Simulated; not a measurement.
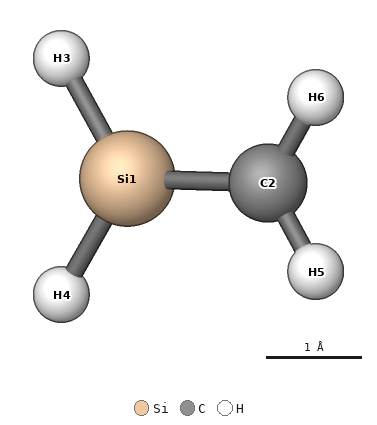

The structure as given in the input (ball-and-stick view, seen at a tilt; atoms are numbered from 1 in the order of the input).

## Run report: CH$_{4}$Si, single-point calculation

The run: single-point calculation of CH$_{4}$Si. Method and program: RKS B97M-V/def2-TZVPP.

The geometry comes from this level: PBE0-D4/def2-TZVP.

Input:
```yaml
crystal:
  periodic: [false, false, false]
  atoms:
    - {symbol: Si, position_ang: [-1.376146, 0.991153, 1.444113]}
    - {symbol: C, position_ang: [-2.472958, 0.707285, 0.178501]}
    - {symbol: H, position_ang: [-1.145014, 0.018052, 2.532506]}
    - {symbol: H, position_ang: [-0.577303, 2.230812, 1.544298]}
    - {symbol: H, position_ang: [-2.636111, 1.426611, -0.615586]}
    - {symbol: H, position_ang: [-3.054655, -0.204824, 0.113138]}
basis:
  gaussian: {orbitals: def2-TZVPP}
hamiltonian: {xc: {name: B97M-V}}
```

Hardware: 4 threads of Arm Neoverse V2, 23 GiB of memory available, shared host.

Launched with:
```bash
dft run in.yaml --threads 4 --pin off --events-out ev --progress --plain --max-ram 9574MiB
```

Output:
```
Functional definition: B97M-V
  name "B97M-V"
  cite "Mardirossian & Head-Gordon, J. Chem. Phys. 142, 074111 (2015) doi:10.1063/1.4907719"
  cite "Becke, J. Chem. Phys. 107, 8554 (1997) doi:10.1063/1.475007"
  cite "Vydrov & Van Voorhis, J. Chem. Phys. 133, 244103 (2010) doi:10.1063/1.3521275"
  # Of w^i u^j: cxij and so on, Table III.
  parameter cx00 = 1.000
  parameter cx01 = 1.308
  parameter cx02 = 1.901
  parameter cx10 = 0.416
  parameter cx11 = 3.070
  parameter css00 = 1.000
  parameter css02 = -1.855
  parameter css10 = -5.668
  parameter css32 = -20.497
  parameter css42 = -20.364
  parameter cos00 = 1.000
  parameter cos01 = 1.573
  parameter cos03 = -6.298
  parameter cos10 = 2.535
  parameter cos32 = -6.427
  parameter b = 6.0
  parameter c = 0.01
  gx(w, u) = cx00 + cx01*u + cx02*u^2 + (cx10 + cx11*u)*w
  gss(w, u) = css00 + css02*u^2 + css10*w + (css32*w^3 + css42*w^4)*u^2
  gos(w, u) = cos00 + cos01*u + cos03*u^3 + cos10*w + cos32*w^3*u^2
  exchange = spin_sum(e_x_unif_s*gx(b97_w, b97_u_x))
  correlation = spin_sum(e_c_pw_mod_same_spin*gss(b97_w, b97_u_same))
      + integral(e_c_pw_mod_opposite_spin*gos(b97_w_opposite, b97_u_opposite)) + vv10(b, c)
704 factors; their error is unknown
mean field evaluation 1: about -8966.8107 eV, gradient 6.2e1 eV
mean field evaluation 2: about -8937.2790 eV, gradient 9.9e1 eV
mean field evaluation 4: about -8976.6665 eV, gradient 5.4e0 eV
mean field evaluation 8: about -8976.7633 eV, gradient 2.8e-1 eV
mean field evaluation 16: about -8976.7634 eV, gradient 1.5e-5 eV
mean field -8976.76340362 eV, -329.8899704143 hartree, gradient 1.5e-5 eV, S^2 0.000000; 0 other end points of the search recorded, 0 dependent functions left out
reference -8976.76345629 eV, -329.8899723499 hartree; 12, 12 occupied and 117, 117 virtual orbitals, 704 factors
Total energy: -8976.76345629 eV, -329.8899723499 hartree
```

Results in brief:

```tsv
quantity	value
outcome	converged
total energy	−8976.7635 eV
SCF solution under orbital rotations	stable
wall time	1.4 s (CPU time 5.3 s)
peak memory	0.56 GiB
```
